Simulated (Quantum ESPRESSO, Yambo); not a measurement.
A series of runs on BN (P6_3/mmc).

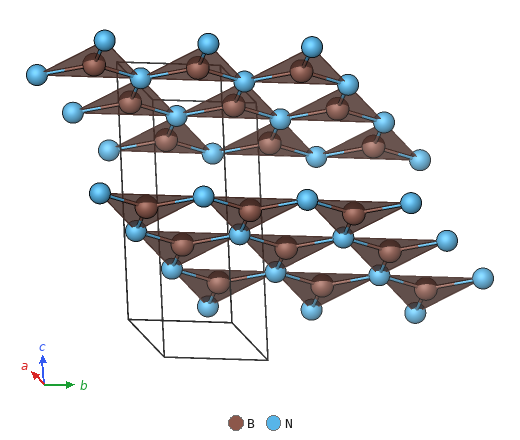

The structure (boron brown, nitrogen blue). 3×3×1 cells are drawn. Some periodic images of atoms are drawn too.

Symmetry: P6_3/mmc, No. 194, hexagonal system. The conventional cell has a = 2.504 Å, b = 2.504 Å, c = 6.661 Å, α = 90.00°, β = 90.00°, γ = 120.00°. Nearest to B lie 3 N at 1.45 Å. Nearest to N lie 3 B at 1.45 Å. Farther neighbours and most contacts between anions are not listed.

```xyz
4
Lattice="2.5040 0.0000 0.0000 -1.2520 2.1685 0.0000 0.0000 0.0000 6.6612" Properties=species:S:1:pos:R:3 pbc="T T T"
B     0.0000    1.4457    1.6653
B     1.2520    0.7228    4.9959
N     0.0000    1.4457    4.9959
N     1.2520    0.7228    1.6653
```

The cell and positions come from the Crystallography Open Database and are kept as given unless a step says otherwise.

G0W0 on PBE (6×6×2 mesh, Godby-Needs plasmon pole) with the screening cutoff raised and the other setting held. Program: Yambo 5.3.0.

```csv
run,1000 × cutoff^(−3/2) (eV^(−3/2)),G0W0 gap (eV)
"115 bands, screening to 442.2 eV",0.1075,5.691
"115 bands, screening to 353.7 eV",0.1503,5.690
"115 bands, screening to 285.7 eV",0.2071,5.687
"115 bands, screening to 88.4 eV",1.203,5.551
```

Question: Fit the values against 1000 × cutoff^(−3/2) by a straight line and predict the withheld run, 115 bands, screening to 142.9 eV (1000 × cutoff^(−3/2) = 0.5854). How good is the prediction?

Least squares: the means are x = 0.417 and y = 5.655 eV; Σ(x − x̄)(y − ȳ) = -0.1088 and Σ(x − x̄)² = 0.829, so the slope is -0.1313.

G0W0: 5.709 −0.1313 x eV, with an r.m.s. residual of 0.003 eV. It predicts 5.633 eV; the run gave 5.661 eV, a miss of +0.028 eV, 20 % of the range of the series. The form is too simple for this series: the cheapest rung is not yet where the law holds.

With all rows in place the slope between neighbours lies between -0.1772 and -0.02664, so the series is no line and its intercept is not to be trusted; the two rows nearest to it give 5.694 eV.

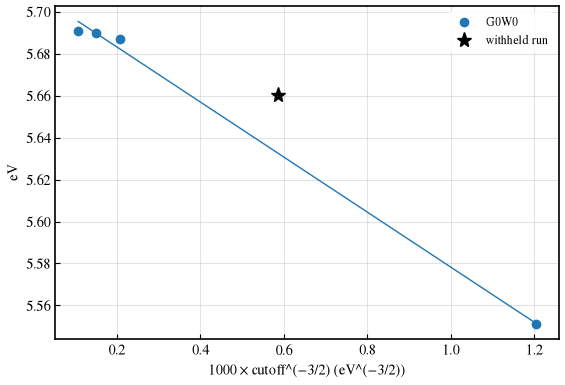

The fit and the withheld run.

Bands and cutoff are coupled, so one setting never gives the basis limit.

Limits: not at the basis limit; coarse k mesh.

Measured cost of this study's runs, whether or not they are used above (PBE, BN, 4 atoms, cutoff 72 Ry), all on 4 MPI ranks of Arm Neoverse V1, shared host:

| program | run | k-mesh | bands | wall time |
| --- | --- | --- | --- | --- |
| Quantum ESPRESSO's pw.x | SCF | 9×9×4 | – | 6.2 s |
| Quantum ESPRESSO's pw.x | states at fixed density | 6×6×2 | 434 | 88 s |

Each time is that of one step. Some steps read the files of earlier runs, which need not all be listed here.

[Paths, hosts, dates, memory and timing lines, banners, echoed tables and standing remarks are left out of the program output.]

[Logs are printed without paths, hosts, clocks, repeated set-up lines and the standing remarks that a program may print on its own settings, such as how far it seeks lower states.]

[Runs of the session that timed out or met a known fault of the program may be left out.]

[Hosts, paths, dates, database ids (printed as entryN), source tags and the programs' standing remarks are cut or masked in the printed files.]

[This study's Quantum ESPRESSO runs used version 7.5.]
